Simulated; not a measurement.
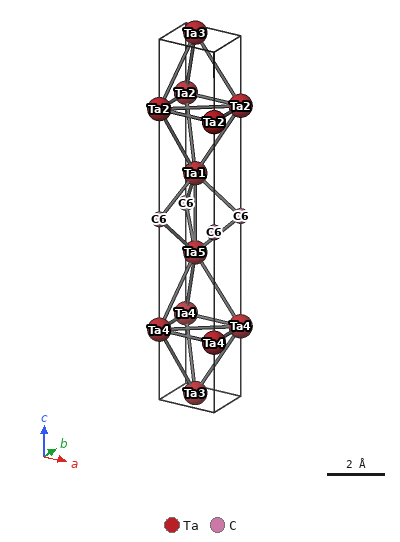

**Figure 1.** The input geometry (ball-and-stick view of the cell of the calculation, seen slightly off an axis; atoms are numbered from 1 in the order of the input). An atom can appear more than once, as a periodic image.

**Single-point calculation of Ta5C**

The run: single-point calculation of Ta5C (P-6m2, 6 atoms in the cell). Method and program: DFT, PBE, plane waves, PAW, no spin polarisation.

The structure was made by a generator, so it may or may not be a known phase. Figures and captions count atoms from 1; the log counts them from 0 in places.

### Input file
```yaml
crystal:
  lattice:
    - [2.9507590289, 0.0, 0.0]
    - [-1.4753795144, 2.5554322795, 0.0]
    - [0.0, 0.0, 13.113359292]
  atoms:
    - { symbol: Ta, position: [0.3333333333, 0.6666666667, 0.6097578183] }
    - { symbol: Ta, position: [0.0, 0.0, 0.8059914552] }
    - { symbol: Ta, position: [0.3333333333, 0.6666666667, 0.0] }
    - { symbol: Ta, position: [0.0, 0.0, 0.1940085448] }
    - { symbol: Ta, position: [0.3333333333, 0.6666666667, 0.3902421817] }
    - { symbol: C, position: [0.0, 0.0, 0.5] }
basis:
  ecutwfc: 420
kpoints:
  mp_grid: { grid: [12, 12, 4] }
hamiltonian:
  xc: pbe
scf:
  occupations: { method: methfessel_paxton, width: 0.005 }
output:
  forces: true
  eigenvalues: true
  stress: true
accuracy: high
```

Hardware: 1 thread of Intel Xeon @ 2.50GHz (Skylake/Cascade Lake), 189 GiB of memory available, shared host.

Command:
```bash
dft run input.yaml --threads 1 --pin off --max-ram 2560MiB --backend cpu --events-out ev --progress --plain --runs-dir out
```

### What the program printed
```
Engine: dft, x86_64-unknown-linux-gnu
Pseudopotentials: kind: paw
Pseudopotential: Ta, paw, valence charge 13, recommended cutoff 420 eV (normal), Ta.paw
Pseudopotential: C, paw, valence charge 4, recommended cutoff 420 eV (normal), C.paw
Functional definition: PBE
  parameter kappa = 0.804
  parameter beta = 0.06672455060314922
  exchange = pbe_x(kappa = kappa, mu = beta*pi^2/3)
  correlation = pbe_c(beta = beta)
Crystal: 6 atoms, lattice volume = 98.881 Å³
Basis set: ecut = 420 eV, 1903 PW (Γ), exchange–correlation on 48×48×200 points (8 copies of the dense FFT grid, shifted against one another)
Bands: 42, of which v1, the nominal top of the filled ones, is band 35 counted from 1 (34 counted from 0)
Symmetry: 12 space group operations
Space group: P-6m2 (ITA 187), of the structure as read, at distance tolerance 4.6e-5 Å
k-points: 57 of 576 (time reversal used)
Non-local potential: Ta, projectors of the file, l = 0: 3, l = 1: 2, l = 2: 2, l = 3: 1
Non-local potential: C, projectors of the file, l = 0: 2, l = 1: 2, l = 2: 1
PAW form: soft (Blöchl's): semilocal exchange-correlation on the pseudo side does not see the compensation charge
PAW one-centre angular grid: Ta, 590 points (default); XC on 64 Gauss nodes
PAW one-centre angular grid: C, 110 points (default); XC on 64 Gauss nodes
Initial density: superposition of atomic densities (neutral atoms: chi_scale 0, normalization atom), corrected by the library's trained network
Initial wavefunctions: pseudopotential atomic-orbital guess
Functional: x = pbe(κ = 0.804, μ = 0.2195149727645171), c = pbe(β = 0.06672455060314922)
SCF iter   1: F=—  HF=-49911.607795 eV  |F-HF|=—  |Δ(HF+E_count)|=         —  Δρ=1.14e-2  dr2=1.14e0  ethr=1.77e-3  ⟨swp⟩=6.3  Hψ=9602  notcnv=0
preconditioner: auto → Resta (q_TF=auto, 2.569 Å⁻¹)  ε∞=18.8  [insulator: Δε(μ)=0.004 eV  Ē_g=4.769 eV  σ=0.005 eV  W_gap=0.67  n_scr=28 (ndim 8)  ℏωp=20.1 eV  f_vac=0.000  D(μ)=11.91/eV (n_scr^D=162)  ε∞_Penn≈18.8]
SCF iter   2: F=—  HF=-49911.562940 eV  |F-HF|=—  |Δ(HF+E_count)|=   4.49e-2  S|Δr|=    0.00e0  Δρ=4.38e-3  dr2=4.68e-2  ethr=1.66e-3  ⟨swp⟩=1.0  Hψ=2852  notcnv=0  defer=7
preconditioner: auto → Kerker (q_TF=auto, 2.569 Å⁻¹)  [metal: Δε(μ)=0.003 eV  Ē_g=4.770 eV  σ=0.005 eV  W_gap=0.45  n_scr=28 (ndim 8)  ℏωp=20.1 eV  f_vac=0.000  D(μ)=23.37/eV (n_scr^D=440)]
SCF iter   3: F=—  HF=-49911.558331 eV  |F-HF|=—  |Δ(HF+E_count)|=   4.61e-3  S|Δr|=    0.00e0  Δρ=1.89e-3  dr2=9.10e-3  ethr=6.78e-5  ⟨swp⟩=2.0  Hψ=2618  notcnv=0  defer=120
SCF iter   4: F=—  HF=-49911.557123 eV  |F-HF|=—  |Δ(HF+E_count)|=   1.21e-3  S|Δr|=    0.00e0  Δρ=8.44e-4  dr2=1.95e-3  ethr=1.32e-5  ⟨swp⟩=2.2  Hψ=3415  notcnv=0  defer=63
automatic band count: iteration 4 solves 41 bands in place of 42: the levels show a gap, and the empty bands left out lie too high to hold charge; the band table lists the bands solved (type scf.n_extra_bands for more)
SCF iter   5: F=—  HF=-49911.556934 eV  |F-HF|=—  |Δ(HF+E_count)|=   1.89e-4  S|Δr|=    0.00e0  Δρ=3.33e-4  dr2=2.22e-4  ethr=2.83e-6  ⟨swp⟩=2.0  Hψ=2860  notcnv=0  defer=63
SCF iter   6: F=—  HF=-49911.556910 eV  |F-HF|=—  |Δ(HF+E_count)|=   2.34e-5  S|Δr|=    0.00e0  Δρ=9.22e-5  dr2=1.87e-5  ethr=3.22e-7  ⟨swp⟩=2.0  Hψ=3040  notcnv=0  defer=63
SCF iter   7: F=—  HF=-49911.556905 eV  |F-HF|=—  |Δ(HF+E_count)|=   5.29e-6  S|Δr|=    0.00e0  Δρ=2.65e-5  dr2=1.67e-6  ethr=2.72e-8  ⟨swp⟩=2.0  Hψ=2897  notcnv=0  defer=63
iter 8 met the thresholds in force, and the SCF goes on for the forces or the stress (scf.convergence.dr2_threshold)
SCF iter   8: F=-49911.556905 eV  HF=-49911.556905 eV  |F-HF|=8.62e-8  |Δ(HF+E_count)|=   2.47e-7  S|Δr|=    0.00e0  Δρ=6.74e-6  dr2=9.84e-8  ethr=1.45e-10  ⟨swp⟩=7.9  Hψ=9214  notcnv=0
SCF iter   9: F=—  HF=-49911.556905 eV  |F-HF|=—  |Δ(HF+E_count)|=   1.60e-8  S|Δr|=    0.00e0  Δρ=4.66e-7  dr2=4.12e-10  ethr=1.43e-10  ⟨swp⟩=2.0  Hψ=3031  notcnv=0
SCF iter  10: F=-49911.556905 eV  HF=-49911.556905 eV  |F-HF|=0.00e0  |Δ(HF+E_count)|=  7.28e-11  S|Δr|=    0.00e0  Δρ=9.12e-8  dr2=1.50e-11  ethr=1.00e-12  ⟨swp⟩=5.0  Hψ=8622  notcnv=0
SCF 1 converged in 10 iterations: F = -49911.556905 eV  dr2 = 1.50e-11
  greatest PAW one-centre occupation: 1.000 electrons in one spin orbital (limit 2), on the Ta atom at site 0 (counted from 0), in its partial waves of l = 0
```

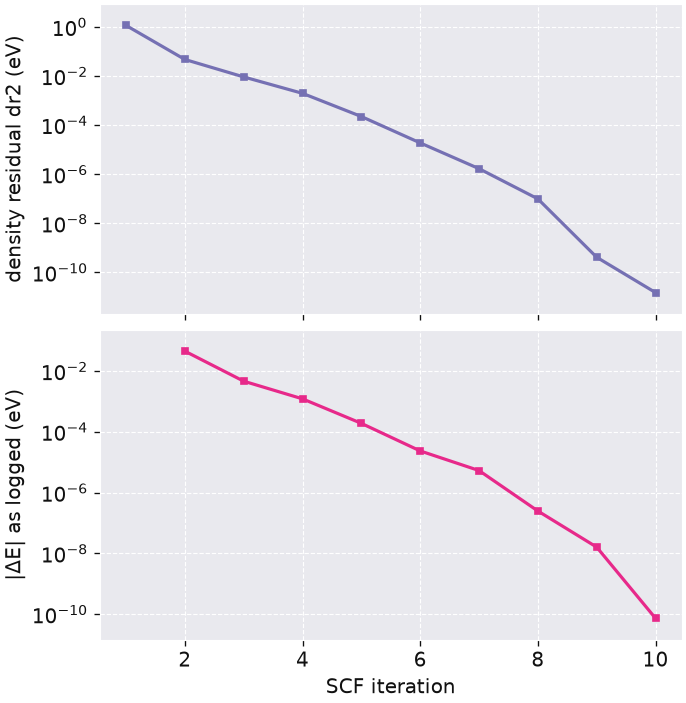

**Figure 2.** Convergence of the self-consistent field: density residual dr2 and size of the energy change against the SCF iteration. The residual falls at every step.

```
SCF converged after 10 iterations
Stability not checked: this state was not tested for a lower state beside it, because cold or Methfessel-Paxton smearing, or corrected tetrahedra, fill the levels in a way that the test cannot read (fill_not_monotonic; see scf.lower_state_search)
Free energy (F): -49911.556905 eV
Harris-Foulkes:  -49911.556905 eV  (|F-HF|=0.00e0)
Internal energy: -49911.556892 eV  (E = F + TS)
E sigma→0 (E₀):  -49911.556902 eV
Entropy (-TS):   -0.000013 eV (-0.002 meV/atom)
Fermi energy:    17.901748 eV
--- Per-component energies (eV) ---
  E_band       = -546.489413
  E_kinetic    = 1915.474314
  E_local      = -3004.035383  (includes V_loc(G=0)·N_el)
  E_nonlocal   = 99.147285
  E_hartree    = 1045.998962
  E_xc         = -1139.549180
  E_vxc        = -1078.731819  (∫ρ·V_xc dr)
  E_paw        = -42081.429127  (= ΣΔE_a)
  E_vpaw       = -570.342479  (= ΣTr[D̂ρ^β])
  E_aug_tail   = 0.000785  (compensation charges beyond the density's cutoff)
  E_ewald      = -6747.164547
  E_smearing   = -0.000013  (= −TS)
  E_closure    = 0.000000  (closes the sum)
  Σ components = -49911.556905   (vs F -49911.556905, Δ=0.00e0)
--- Forces (eV/Å), atoms counted from 1 ---
  atom   1  Ta    -0.00000000     0.00000000     0.00702816
  atom   2  Ta     0.00000000    -0.00000000     0.02230097
  atom   3  Ta    -0.00000000     0.00000000     0.00000000
  atom   4  Ta     0.00000000    -0.00000000    -0.02230097
  atom   5  Ta    -0.00000000     0.00000000    -0.00702816
  atom   6  C      0.00000000     0.00000000     0.00000000
  max |Σ_I F_I| component: 8.79e-17 eV/Å
--- Stress (GPa, compression-positive) ---
       -0.056570      -0.000000       0.000000
       -0.000000      -0.056570       0.000000
        0.000000       0.000000       0.025275
  P = ⅓ Tr σ = -0.0293 GPa (-0.293 kbar)
--- Band table (eV; the first three rows and the last of 57) ---
  k-point 0: bands = ["-49.7534", "-49.6641", "-49.6586", "-49.3948", "-49.3699", "-16.5719", "-16.4015", "-16.0318", "-16.0205", "-15.8345", "-15.8345", "-15.7347", "-15.7347", "-15.7242", "-15.7242", "-15.6610", "-15.5466", "-15.5466", "-15.5067", "-15.5067", "5.8822", "10.2844", "10.5287", "12.1149", "12.7286", "14.4983", "16.2453", "16.2453", "16.6765", "16.9287", "17.4413", "17.5199", "18.3903", "18.3903", "18.4872", "18.4872", "18.8494", "18.8494", "18.8954", "18.8954", "19.8356"]
  k-point 1: bands = ["-49.7534", "-49.6642", "-49.6586", "-49.3948", "-49.3699", "-16.5837", "-16.3611", "-16.1426", "-15.9279", "-15.8345", "-15.8345", "-15.7349", "-15.7349", "-15.7240", "-15.7240", "-15.6714", "-15.5467", "-15.5467", "-15.5067", "-15.5067", "5.8829", "10.1067", "10.8369", "11.8717", "12.8287", "14.5104", "16.2451", "16.2451", "16.7398", "16.9418", "17.3993", "17.4735", "18.3951", "18.3951", "18.5195", "18.5195", "18.7380", "18.7380", "18.9782", "18.9782", "19.7840"]
  k-point 2: bands = ["-49.7534", "-49.6642", "-49.6586", "-49.3948", "-49.3699", "-16.5933", "-16.2905", "-16.2344", "-15.8845", "-15.8345", "-15.8345", "-15.7351", "-15.7351", "-15.7239", "-15.7239", "-15.6839", "-15.5467", "-15.5467", "-15.5067", "-15.5067", "5.8837", "10.0152", "11.1812", "11.5375", "12.8975", "14.5224", "16.2448", "16.2448", "16.8700", "16.8908", "17.3852", "17.3964", "18.4000", "18.4000", "18.5932", "18.5932", "18.6290", "18.6290", "19.0174", "19.0174", "19.7380"]
  k-point 56: bands = ["-49.6715", "-49.5873", "-49.5873", "-49.3157", "-49.2918", "-16.4904", "-16.4722", "-16.4420", "-16.3503", "-16.3488", "-16.2987", "-16.2691", "-16.1962", "-16.1660", "-16.1060", "-16.0849", "-16.0183", "-15.9598", "-15.9586", "-15.5900", "8.1079", "12.7589", "13.9718", "14.3200", "15.3257", "15.5842", "15.6360", "15.7847", "15.8663", "16.1797", "16.1886", "16.6697", "17.2615", "17.2970", "17.4183", "17.4531", "18.7233", "19.0068", "19.0930", "20.7065", "20.8403"]
```

### Results in brief

| quantity | value |
| --- | --- |
| outcome | converged |
| space group (tolerance 0.01 Å) | P-6m2 (187) |
| electrons treated | 69 |
| free energy | −49911.5569 eV |
| Fermi energy | 17.902 eV |
| gap on the k-point mesh | none (metallic) |
| pressure | −0.03 GPa |
| largest force (length of the vector) | 0.022 eV/Å |
| wall time | 38 s |
| peak memory | 0.47 GiB |

### Remarks

Settings chosen away from the usual ones: accuracy set to high; scf.occupations.method set to methfessel_paxton (from gaussian); scf.occupations.width set to 0.005 (from 0.1). Spin–orbit coupling is left out, which matters for Ta.
